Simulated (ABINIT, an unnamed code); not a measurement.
# BN (F-43m): elastic constants by linear response, part 2 of 3

How stiff is BN (F-43m), and how do its ions respond?

ABINIT 10.8.3; DFT LDA, scalar-relativistic, plane waves, PseudoDojo norm-conserving pseudopotentials.

So far. Step 5 (Linear response at Γ): The acoustic modes at Γ come out as far as 0.6 cm⁻¹ from zero, where they should vanish, a small numerical error; the Born charges miss their sum rule by 9.9e-6 e, which is good. The relaxed cell has a = 3.582 Å (conventional setting).

## (6) Zone-centre analysis

anaddb reads the merged derivatives, imposes the acoustic sum rule and charge neutrality, and adds the LO-TO term along chosen directions. Relaxed-ion constants follow from the clamped ones, the internal strain and the force constants.

Input file anaddb.abi:

```
ddb_filepath "gamma_DDB"
output_file "anaddb.abo"
outdata_prefix "anaddb"
asr 1
chneut 1
enunit 2
eivec 1
nph1l 1
qph1l 0.0 0.0 0.0 1.0
dieflag 3
nph2l 3
qph2l 
    1.0 0.0 0.0 0.0
    0.0 0.0 1.0 0.0
    1.0 1.0 1.0 0.0
elaflag 3
instrflag 1
piezoflag 3
```

Input file mrgddb.in:

```
gamma_DDB
merged
2
dfpt_gammao_DS2_DDB
gso_DDB
```

On the command line:

```bash
> mrgddb < mrgddb.in > mrgddb.log
> OMP_NUM_THREADS=1 anaddb anaddb.abi > anaddb.log
```

anaddb.abo, the main output file:

```text
[banners, grids, parts of the stress and lines that vanish by symmetry left out]
-outvars_anaddb: echo values of input variables ----------------------

 Flags :
[...]
Dielectric Tensor and Effective Charges
[...]
Effective charge tensors after
[...]
Phonon wavevector (reduced coordinates) :  0.00000  0.00000  0.00000
 Phonon energies in Hartree :
[...]
Phonon energies in meV     :
-  0.000000E+00  0.000000E+00  0.000000E+00  1.324586E+02  1.324586E+02
-  1.324586E+02
 Phonon frequencies in cm-1    :
-  0.000000E+00  0.000000E+00  0.000000E+00  1.068350E+03  1.068350E+03
-  1.068350E+03
 Phonon frequencies in Thz     :
-  0.000000E+00  0.000000E+00  0.000000E+00  3.202834E+01  3.202834E+01
-  3.202834E+01
 Phonon energies in Kelvin  :
-  0.000000E+00  0.000000E+00  0.000000E+00  1.537118E+03  1.537118E+03
-  1.537118E+03
[...]
-  1  0.00000000E+00  2.51501227E-06  4.70152463E-03
-     0.00000000E+00  0.00000000E+00  0.00000000E+00
-  2  0.00000000E+00  2.51501284E-06  4.70152571E-03
-     0.00000000E+00  0.00000000E+00  0.00000000E+00
[...]
-  1  3.22956656E-07  4.70152462E-03 -2.51501227E-06
-     0.00000000E+00  0.00000000E+00  0.00000000E+00
-  2  3.22956730E-07  4.70152570E-03 -2.51501285E-06
-     0.00000000E+00  0.00000000E+00  0.00000000E+00
[...]
-  1  4.70152529E-03 -3.22956679E-07  0.00000000E+00
-     0.00000000E+00  0.00000000E+00  0.00000000E+00
-  2  4.70152637E-03 -3.22956753E-07  0.00000000E+00
-     0.00000000E+00  0.00000000E+00  0.00000000E+00
[...]
-  1  2.88634876E-07  1.20019112E-06 -5.35148689E-03
-     0.00000000E+00  0.00000000E+00  0.00000000E+00
-  2 -2.22780671E-07 -9.26358543E-07  4.13050513E-03
-     0.00000000E+00  0.00000000E+00  0.00000000E+00
[...]
-  1  2.69203154E-07 -5.35148689E-03 -1.20017660E-06
-     0.00000000E+00  0.00000000E+00  0.00000000E+00
-  2 -2.07782442E-07  4.13050513E-03  9.26347336E-07
-     0.00000000E+00  0.00000000E+00  0.00000000E+00
[...]
-  1  5.35148701E-03  2.69138415E-07  2.88695243E-07
-     0.00000000E+00  0.00000000E+00  0.00000000E+00
-  2 -4.13050523E-03 -2.07732473E-07 -2.22827265E-07
-     0.00000000E+00  0.00000000E+00  0.00000000E+00
[...]
-     1         -0.000000    -0.000000    -0.000000     0.000000
-     2         -0.000000    -0.000000     0.000000     0.000000
-     3         -0.000000     0.000000    -0.000000     0.000000
-     4          0.000142     0.000591    -2.634852     2.634852
-     5          0.000133    -2.634852    -0.000591     2.634852
-     6          2.634852     0.000133     0.000142     2.634852
[...]
-   1     Real    0.0000E+00  0.0000E+00  0.0000E+00  0.0000E+00  0.0000E+00  0.0000E+00  0.0000E+00
[...]
-   2     Real    0.0000E+00  0.0000E+00  0.0000E+00  0.0000E+00  0.0000E+00  0.0000E+00  0.0000E+00
[...]
-   3     Real    0.0000E+00  0.0000E+00  0.0000E+00  0.0000E+00  0.0000E+00  0.0000E+00  0.0000E+00
[...]
-   4     Real    9.2294E-13  1.5958E-11  3.1727E-04  3.8377E-12 -1.7112E-08 -7.1154E-08  3.1727E-04
[...]
-   5     Real    8.0285E-13  3.1727E-04  1.5958E-11 -1.5960E-08 -3.5793E-12  7.1153E-08  3.1727E-04
[...]
-   6     Real    3.1727E-04  8.0247E-13  9.2332E-13  1.5956E-08  1.7115E-08  8.6078E-13  3.1727E-04
[...]
Phonon at Gamma, with non-analyticity in the
[...]
Phonon energies in Hartree :
[...]
Phonon energies in meV     :
-  0.000000E+00  0.000000E+00  0.000000E+00  1.324586E+02  1.324586E+02
-  1.612244E+02
 Phonon frequencies in cm-1    :
-  0.000000E+00  0.000000E+00  0.000000E+00  1.068350E+03  1.068350E+03
-  1.300363E+03
 Phonon frequencies in Thz     :
-  0.000000E+00  0.000000E+00  0.000000E+00  3.202834E+01  3.202834E+01
-  3.898389E+01
 Phonon energies in Kelvin  :
-  0.000000E+00  0.000000E+00  0.000000E+00  1.537118E+03  1.537118E+03
-  1.870932E+03
[...]
-  1  0.00000000E+00  2.52298031E-06  4.70152463E-03
-     0.00000000E+00  0.00000000E+00  0.00000000E+00
-  2  0.00000000E+00  2.52298088E-06  4.70152570E-03
-     0.00000000E+00  0.00000000E+00  0.00000000E+00
[...]
Phonon at Gamma, with non-analyticity in the
[...]
Phonon energies in Hartree :
[...]
Phonon energies in meV     :
-  0.000000E+00  0.000000E+00  0.000000E+00  1.324586E+02  1.324586E+02
-  1.612244E+02
 Phonon frequencies in cm-1    :
-  0.000000E+00  0.000000E+00  0.000000E+00  1.068350E+03  1.068350E+03
-  1.300363E+03
 Phonon frequencies in Thz     :
-  0.000000E+00  0.000000E+00  0.000000E+00  3.202834E+01  3.202834E+01
-  3.898389E+01
 Phonon energies in Kelvin  :
-  0.000000E+00  0.000000E+00  0.000000E+00  1.537118E+03  1.537118E+03
-  1.870932E+03
[...]
Phonon at Gamma, with non-analyticity in the
[...]
Phonon energies in Hartree :
[...]
Phonon energies in meV     :
-  0.000000E+00  0.000000E+00  0.000000E+00  1.324586E+02  1.324586E+02
-  1.612244E+02
 Phonon frequencies in cm-1    :
-  0.000000E+00  0.000000E+00  0.000000E+00  1.068350E+03  1.068350E+03
-  1.300363E+03
 Phonon frequencies in Thz     :
-  0.000000E+00  0.000000E+00  0.000000E+00  3.202834E+01  3.202834E+01
-  3.898389E+01
 Phonon energies in Kelvin  :
-  0.000000E+00  0.000000E+00  0.000000E+00  1.537118E+03  1.537118E+03
-  1.870932E+03
[...]
-  1  2.93429480E-05 -4.70059236E-03 -8.89454789E-05
-     0.00000000E+00  0.00000000E+00  0.00000000E+00
-  2  2.93430727E-05 -4.70059331E-03 -8.89453813E-05
-     0.00000000E+00  0.00000000E+00  0.00000000E+00
[...]
-  1  4.70138781E-03  2.89441292E-05  2.13463182E-05
-     0.00000000E+00  0.00000000E+00  0.00000000E+00
-  2  4.70138877E-03  2.89440180E-05  2.13462052E-05
-     0.00000000E+00  0.00000000E+00  0.00000000E+00
[...]
-  1  1.05933457E-03  3.14151296E-03 -4.20084753E-03
-     0.00000000E+00  0.00000000E+00  0.00000000E+00
-  2 -8.17639469E-04 -2.42475329E-03  3.24239275E-03
-     0.00000000E+00  0.00000000E+00  0.00000000E+00
[...]
-  1  4.23911381E-03 -3.03696756E-03 -1.20214625E-03
-     0.00000000E+00  0.00000000E+00  0.00000000E+00
-  2 -3.27192829E-03  2.34406070E-03  9.27867595E-04
-     0.00000000E+00  0.00000000E+00  0.00000000E+00
[...]
Direction                     Dielectric constant
[...]
Elastic Tensor (clamped ion) (unit:10^2GP):
[...]
Elastic Tensor (relaxed ion) (unit:10^2GP):
[...]
Calculation of the tensor related to piezoelectric effetc
[...]
Proper piezoelectric constants (clamped ion) (unit:c/m^2)
[...]
Proper piezoelectric constants (relaxed ion) (unit:c/m^2)
[...]
0.00000000      0.69943045     -0.00000000
      0.00000000     -0.00000000      0.69943045
-
```

Read from the output:

```
miss of the charge sum rule          : 1.00e-5 e
mean static dielectric constant      : 6.677
highest mode moved by the LO-TO term : 1300 cm⁻¹
```

No LO-TO term; unit eigenvectors of the mass-weighted matrix, from anaddb's displacements. Modes at Γ, with each element's share of the kinetic energy:

| mode | frequency (cm⁻¹) | symmetry | B % | N % |
| --- | --- | --- | --- | --- |
| 1 | 0.0 | acoustic | 44 | 56 |
| 2 | 0.0 | acoustic | 44 | 56 |
| 3 | 0.0 | acoustic | 44 | 56 |
| 4 | 1068.4 | T2 | 56 | 44 |
| 5 | 1068.4 | T2 | 56 | 44 |
| 6 | 1068.4 | T2 | 56 | 44 |

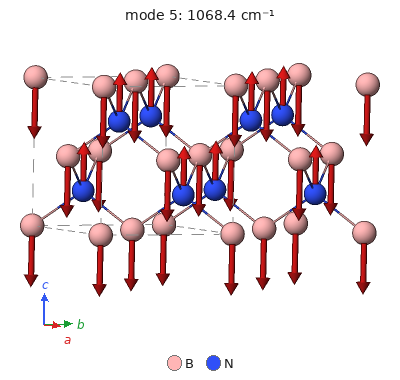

Displacement patterns of mode 5 at Γ; arrows are exaggerated. Bonds to atoms that aren't drawn are left out. 1×2×1 conventional cells are drawn. Some periodic images of atoms are drawn too.

Trace of the oscillator strength, degenerate modes summed. Infrared lines, with heights relative to the strongest:

| position (cm⁻¹) | lines merged | IR intensity, relative |
| --- | --- | --- |
| 1068 | 3 | 100 |

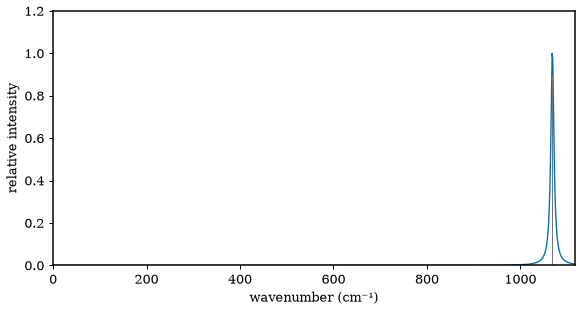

The infrared spectrum, broadened with Lorentzians of width 8 cm⁻¹; bars mark the lines.

Static dielectric tensor (ions relaxed, fixed cell):

```
6.68 0.00 0.00
0.00 6.68 0.00
0.00 0.00 6.68
```

C, clamped ions (GPa):

```
839.1 194.3 194.3   0.0   0.0   0.0
194.3 839.1 194.3   0.0   0.0   0.0
194.3 194.3 839.1   0.0   0.0   0.0
  0.0   0.0   0.0 486.9   0.0   0.0
  0.0   0.0   0.0   0.0 486.9   0.0
  0.0   0.0   0.0   0.0   0.0 486.9
```

C, relaxed ions (GPa):

```
839.1 194.3 194.3   0.0   0.0   0.0
194.3 839.1 194.3   0.0   0.0   0.0
194.3 194.3 839.1   0.0   0.0   0.0
  0.0   0.0   0.0 482.5   0.0   0.0
  0.0   0.0   0.0   0.0 482.5   0.0
  0.0   0.0   0.0   0.0   0.0 482.5
```

Piezoelectric e, clamped ions (C/m²). Tensor:

| field along | xx | yy | zz | yz | xz | xy |
| --- | --- | --- | --- | --- | --- | --- |
| x | 0 | 0 | 0 | 0.9884 | 0 | 0 |
| y | 0 | 0 | 0 | 0 | 0.9884 | 0 |
| z | 0 | 0 | 0 | 0 | 0 | 0.9884 |

Piezoelectric e, relaxed ions (C/m²). Tensor:

| field along | xx | yy | zz | yz | xz | xy |
| --- | --- | --- | --- | --- | --- | --- |
| x | 0 | 0 | 0 | 0.6994 | 0 | 0 |
| y | 0 | 0 | 0 | 0 | 0.6994 | 0 |
| z | 0 | 0 | 0 | 0 | 0 | 0.6994 |

The rule moves no optical mode by more than 0.1 cm⁻¹.

## (7) A second program

The same cell, potentials and cutoff go through another code, on another k mesh. Its k mesh is centred on Γ.

This step: DFT LDA, scalar-relativistic, plane waves, PseudoDojo norm-conserving pseudopotentials (unnamed code).

Input file input.yaml:

```yaml
crystal:
  lattice:
    - [0.0, 1.7909829907, 1.7909829907]
    - [1.7909829907, 0.0, 1.7909829907]
    - [1.7909829907, 1.7909829907, 0.0]
  atoms:
    - { symbol: B, position: [0.0, 0.0, 0.0] }
    - { symbol: "N", position: [0.75, 0.75, 0.75] }
kpoints:
  mp_grid: { grid: [12, 12, 12] }
hamiltonian:
  xc: lda
  pseudopotentials: { kind: nc, accuracy: standard }
scf:
  occupations: { method: fixed }
output:
  eigenvalues: true
basis:
  ecutwfc: 979.61
phonons:
  method: dfpt
  dielectric: true
  rigid_motions: translations
```

On the command line:

```bash
> dft run input.yaml --threads 2 --pin off --max-ram 4096MiB --backend cpu --events-out ev --progress --plain --runs-dir out
```

Log:

```text
Warning: basis.ecutwfc = 979.61 eV is below the records' recommended 1142.878222 eV, and the density's cutoff is lower with it unless basis.ecutrho_ratio is high enough to keep the records' density cutoff: compare with a run at a higher cutoff
Engine: dft, x86_64-unknown-linux-gnu
Pseudopotentials: kind: nc
Pseudopotential: B, nc, valence charge 3, recommended cutoff 1034.032677 eV (normal), B.nc.paw (PseudoDojo's, or run here from an input of PseudoDojo's; its table is named by hamiltonian.pseudopotentials.accuracy)
Pseudopotential: N, nc, valence charge 5, recommended cutoff 1142.878222 eV (normal), N.nc.paw (PseudoDojo's, or run here from an input of PseudoDojo's; its table is named by hamiltonian.pseudopotentials.accuracy)
Functional definition: SPW92
  exchange = slater_x
  correlation = pw_c
Crystal: 2 atoms, lattice volume = 11.490 Å³
Basis set: ecut = 979.61 eV, 821 PW (Γ), exchange–correlation on 54×54×54 points (8 copies of the dense FFT grid, shifted against one another)
Bands: 8, of which v1, the nominal top of the filled ones, is band 4 counted from 1 (3 counted from 0)
Symmetry: 24 space group operations
k-points: 280 of 1728 (irreducible under 4 space group operations, time reversal used)
Non-local potential: B, projectors of the file, l = 0: 2, l = 1: 2
Non-local potential: N, projectors of the file, l = 0: 2, l = 1: 2
Initial density: superposition of atomic densities (chi_scale 0.1, normalization cell, long waves kept (reshape's long-wave potential 0.00 eV rms))
Initial wavefunctions: pseudopotential atomic-orbital guess
Functional: x = slater, c = lda
SCF iter   1: F=—  HF=-366.173215 eV  |F-HF|=—  |Δ(HF+E_count)|=         —  Δρ=1.58e-1  dr2=2.27e0  ethr=3.10e-3  ⟨swp⟩=5.2  Hψ=14453  notcnv=0  defer=391
preconditioner: auto → none  [insulator: Δε(μ)=5.977 eV  Ē_g=20.689 eV  n_scr=0 (ndim 8)  ℏωp=31.0 eV  f_vac=0.000  ε∞_Penn≈3.2]
SCF iter   2: F=—  HF=-365.419918 eV  |F-HF|=—  |Δ(HF+E_count)|=   7.53e-1  Δρ=6.24e-2  dr2=2.56e-1  ethr=3.10e-3  ⟨swp⟩=2.3  Hψ=6437  notcnv=0  defer=448
SCF iter   3: F=—  HF=-365.341957 eV  |F-HF|=—  |Δ(HF+E_count)|=   7.80e-2  Δρ=2.14e-2  dr2=3.35e-2  ethr=3.10e-3  ⟨swp⟩=3.3  Hψ=3934  notcnv=0  defer=505
SCF iter   4: F=—  HF=-365.331305 eV  |F-HF|=—  |Δ(HF+E_count)|=   1.07e-2  Δρ=2.78e-3  dr2=3.05e-4  ethr=4.18e-4  ⟨swp⟩=3.8  Hψ=4224  notcnv=0  defer=543
SCF iter   5: F=—  HF=-365.331259 eV  |F-HF|=—  |Δ(HF+E_count)|=   4.59e-5  Δρ=1.77e-4  dr2=1.28e-6  ethr=3.82e-6  ⟨swp⟩=2.0  Hψ=2758  notcnv=0  defer=543
SCF iter   6: F=—  HF=-365.331260 eV  |F-HF|=—  |Δ(HF+E_count)|=   9.46e-7  Δρ=2.78e-5  dr2=1.47e-8  ethr=1.60e-8  ⟨swp⟩=2.0  Hψ=3094  notcnv=0  defer=102
SCF iter   7: F=—  HF=-365.331260 eV  |F-HF|=—  |Δ(HF+E_count)|=   1.81e-9  Δρ=1.01e-5  dr2=2.66e-9  ethr=1.83e-10  ⟨swp⟩=2.6  Hψ=3340  notcnv=0  defer=102
SCF iter   8: F=—  HF=-365.331260 eV  |F-HF|=—  |Δ(HF+E_count)|=  8.45e-10  Δρ=2.83e-6  dr2=2.07e-10  ethr=3.33e-11  ⟨swp⟩=1.0  Hψ=2240  notcnv=0  defer=102
SCF iter   9: F=-365.331260 eV  HF=-365.331260 eV  |F-HF|=5.68e-13  |Δ(HF+E_count)|=  6.80e-11  Δρ=2.59e-7  dr2=1.71e-12  ethr=1.25e-12  ⟨swp⟩=8.1  Hψ=12746  notcnv=0
SCF 1 converged in 9 iterations: F = -365.331260 eV  dr2 = 1.71e-12
NSCF: frozen V_eff on 1 k-points
DFPT response loops at Γ: preconditioner auto → none (the input reference at scf.mixing.eps_inf says where Resta's filter doesn't serve); β = 0.50; Broyden in place of MSR1
SCF converged after 9 iterations
Free energy (F): -365.331260 eV
Harris-Foulkes:  -365.331260 eV  (|F-HF|=5.68e-13)
Internal energy: -365.331260 eV  (E = F + TS)
E sigma→0 (E₀):  -365.331260 eV
Fermi energy:    11.354677 eV
--- Per-component energies (eV) ---
  E_band       = 27.160390
  E_kinetic    = 259.214409
  E_local      = -159.236472  (includes V_loc(G=0)·N_el)
  E_nonlocal   = -32.197227
  E_hartree    = 47.544668
  E_xc         = -118.966851
  E_vxc        = -135.709653  (∫ρ·V_xc dr)
  E_ewald      = -361.689786
  E_smearing   = -0.000000  (= −TS)
  E_closure    = 0.000000  (closes the sum)
  Σ components = -365.331260   (vs F -365.331260, Δ=0.00e0)
--- Band table (eV; the first three rows and the last of 280) ---
  k-point 0: bands = ["-9.0223", "11.3547", "11.3547", "11.3547", "20.2338", "20.2338", "20.2338", "22.2456"]
  k-point 1: bands = ["-8.8489", "10.4350", "11.1667", "11.1667", "20.4971", "20.5158", "20.5158", "22.7579"]
  k-point 2: bands = ["-8.3344", "8.3088", "10.7104", "10.7104", "20.9235", "21.1677", "21.1677", "23.9773"]
  k-point 279: bands = ["-2.8282", "3.7268", "4.1205", "4.5965", "20.9586", "24.9622", "25.8867", "26.4665"]
--- Phonons (Γ-DFPT): 2 representative perturbations + reference, on 280 of 1728 k-points (Σ response iterations 6) ---
  k mesh reduced under 4 symmetry operations, with k and −k counted as one. Each operation leaves every solved perturbation unchanged. A smaller set is not considered because the run solves the response to a homogeneous field
  ASR residual: 1.899e-4 → 0.000e0 eV/Å²; symmetrization residual: 3.561e-7 eV/Å²
  ASR residual per site (eV/Å²): 4.02e-5 1.90e-4
  Γ frequencies (cm⁻¹): 0.00 0.00 0.00 1068.42 1068.42 1068.42
  ε∞ (high-frequency dielectric tensor):
        4.506597     0.000000    -0.000000
       -0.000000     4.506597     0.000000
        0.000000     0.000000     4.506597
  ε⁰ (static dielectric tensor: ions relaxed, cell fixed):
        6.676539     0.000000     0.000000
       -0.000000     6.676539     0.000000
        0.000000     0.000000     6.676539
  ε⁰ − ε∞ (ionic part):
        2.169942    -0.000000     0.000000
       -0.000000     2.169942     0.000000
        0.000000     0.000000     2.169942
  softest optical mode at Γ: 1068.42 cm⁻¹; the repairs (sum rule, projections) moved no ω² at Γ by more than (1.93 cm⁻¹)²
  Born effective charges Z* (e; rows j = field, columns β = displacement):
    site 0:
         1.87853   -0.00000    0.00000
         0.00000    1.87853   -0.00000
         0.00000   -0.00000    1.87853
    site 1:
        -1.87853    0.00000   -0.00000
        -0.00000   -1.87853    0.00000
        -0.00000    0.00000   -1.87853
  Z* charge neutrality: 2.787e-6 e pre-enforcement
  k-mesh period / interband length: 30.4 Å / 1.28 Å = 23.69 at k = (0.0000, -0.5000, -0.5000), direct gap 9.526 eV — 14 or more, which is no proof of convergence
  optical modes at Γ without the LO–TO term, one row a degenerate level:
      ω (cm⁻¹)  modes    IR ((D/Å)²/amu)
       1068.42      3            40.0313
  optical modes at Γ + LO–TO along q̂ = [1.0000, 0.0000, 0.0000]:
      ω (cm⁻¹)  modes    IR ((D/Å)²/amu)
       1068.42      2            26.6875
       1300.45      1            13.3438
  optical modes at Γ + LO–TO along q̂ = [0.0000, 1.0000, 0.0000]:
      ω (cm⁻¹)  modes    IR ((D/Å)²/amu)
       1068.42      2            26.6875
       1300.45      1            13.3438
  optical modes at Γ + LO–TO along q̂ = [0.0000, 0.0000, 1.0000]:
      ω (cm⁻¹)  modes    IR ((D/Å)²/amu)
       1068.42      2            26.6875
       1300.45      1            13.3438
```

The job ended after 15 s (2 threads; peak memory 0.52 GiB; 30 s of CPU time).

Read from the output:

* gap on the k-mesh: 4.456 eV
* sum-rule residual before enforcement: 1.90e-4 eV/Å²
* miss of the charge sum rule: 2.79e-6 e
* mean static dielectric constant: 6.676

Transverse modes. Lines of the infrared spectrum (strongest = 100):

| position (cm⁻¹) | label | IR intensity ((D/Å)²/amu), degenerate modes summed, relative |
| --- | --- | --- |
| 1068 | T2 | 100 |

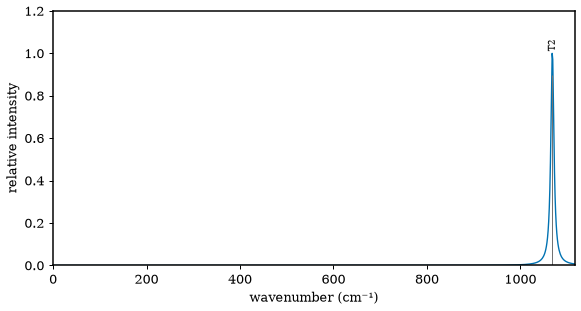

The infrared spectrum, broadened with Lorentzians of width 8 cm⁻¹; bars mark the lines.

## (8) The two compared: ABINIT PseudoDojo and the unnamed code, PseudoDojo

Numbers from this step:

- root-mean-square difference: 0.07 cm⁻¹
- largest difference: 0.07 cm⁻¹

Frequencies side by side, by row:

| q (reciprocal lattice) | mode | ABINIT PseudoDojo (cm⁻¹) | unnamed code, PseudoDojo (cm⁻¹) |
| --- | --- | --- | --- |
| 0 0 0 | 1 | 0 | 0 |
| 0 0 0 | 2 | 0 | 0 |
| 0 0 0 | 3 | 0 | 0 |
| 0 0 0 | 4 | 1068 | 1068 |
| 0 0 0 | 5 | 1068 | 1068 |
| 0 0 0 | 6 | 1068 | 1068 |

The two runs side by side. Further quantities:

| quantity | ABINIT PseudoDojo | unnamed code, PseudoDojo |
| --- | --- | --- |
| mean ε∞ | 4.507 | 4.507 |
| largest Born charge in size (e; the first before, the second after the charge sum rule) | 1.879 | 1.879 |
| summed IR intensity ((D/Å)²/amu) | 40.03 | 40.03 |

At the zone centre the largest difference (acoustic modes at Γ apart) is 0.007 % of the highest mode.

[end of part 2 of 3]

[Host names and launcher messages were left out of these logs when they were recorded.]

[Logs are printed without paths, hosts, clocks, repeated set-up lines and the standing remarks that a program may print on its own settings, such as how far it seeks lower states.]

[Hosts, paths, dates, database ids (printed as entryN), source tags and the programs' standing remarks are cut or masked in the printed files.]
